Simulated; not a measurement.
```cif
data_structure
_symmetry_space_group_name_H-M 'P 1'
_symmetry_Int_Tables_number 1
_cell_length_a 4.2222
_cell_length_b 4.2222
_cell_length_c 6.5661
_cell_angle_alpha 90.000
_cell_angle_beta 90.000
_cell_angle_gamma 120.000
_cell_volume 101.37
loop_
_atom_site_label
_atom_site_type_symbol
_atom_site_fract_x
_atom_site_fract_y
_atom_site_fract_z
_atom_site_occupancy
Er1 Er 0.00000 0.00000 0.00000 1
Ge1 Ge 0.33333 0.66667 0.25666 1
Ge2 Ge 0.66667 0.33333 0.74334 1
Al1 Al 0.33333 0.66667 0.64592 1
Al2 Al 0.66667 0.33333 0.35408 1
```

Space group P-3m1; a structure from a database of computed crystals, not necessarily the ambient phase; the SCF solution may not be the lowest one; no Hubbard U on the f states and no spin–orbit coupling; the program warned that a lower state may break the symmetry and an open shell was started evenly filled; spin-polarised.

All numbers below come from Kohn-Sham DFT of a periodic cell, PBEsol, built-in PAW.

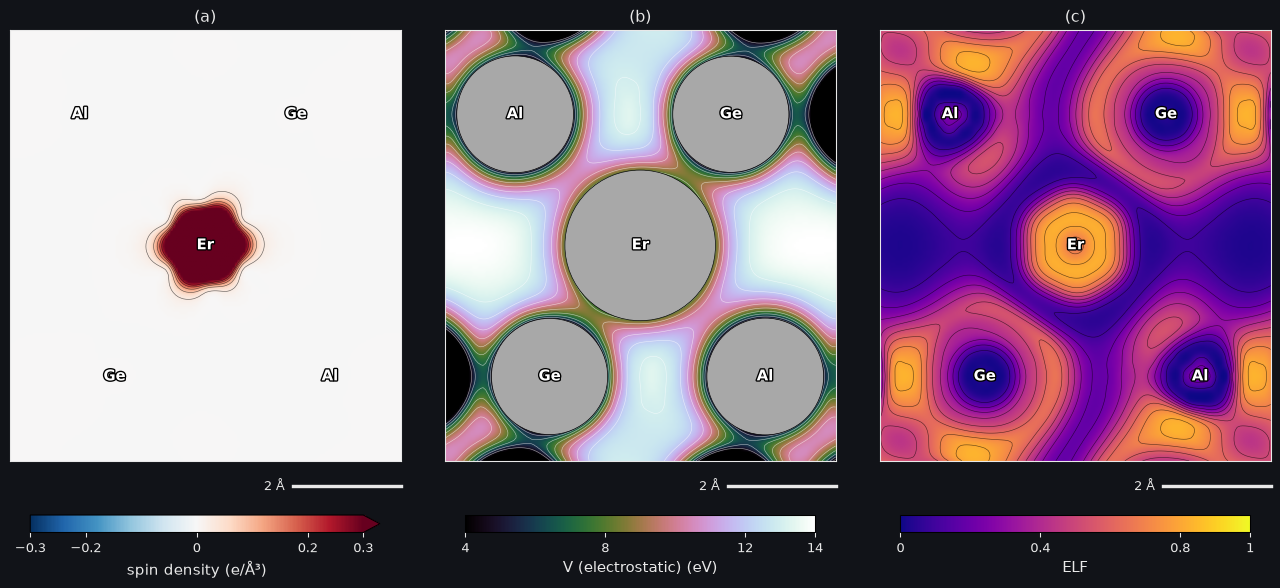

ErAl2Ge2. (a) spin density (up minus down); (b) electrostatic potential energy of an electron; (c) electron localisation function on the (110) plane of the conventional cell. Grey discs cover the atomic cores in the potential map.

What does the map show?

Answer.
- The plane passes through Er, Ge and Al nuclei.
- Er–Ge (2.96 Å): the ELF peaks at about 0.55 in the valence shell of Ge, 1.2 Å from its nucleus, and drops to about 0.10 between the two atoms (no shared electron pair shows on this line).
- The features right at Er lie inside the PAW spheres, where the map follows smoothed inner orbitals and isn't to be read closely.
- The spin density sits on Er: +2.5 μB in one cell of 5 atoms: parallel moments, as they must be, since the calculation's own cell holds one magnetic site. The cell of the calculation (5 atoms) carries 2.5 μB of net spin moment.
- Outside the cores the potential energy rises away from the atoms and is highest about 2.6 Å from the nearest atoms; its zero is arbitrary.

Cost: the PBEsol band structure behind this (5 atoms in its input) took 79 s on 2 threads of Arm Neoverse V2, with a peak memory of 0.69 GiB. Launch command: `dft run input.yaml --threads 2 --pin off --max-ram 5632MiB --backend cpu --events-out ev --progress --plain --runs-dir out`. The host was shared, and the program was a development build.
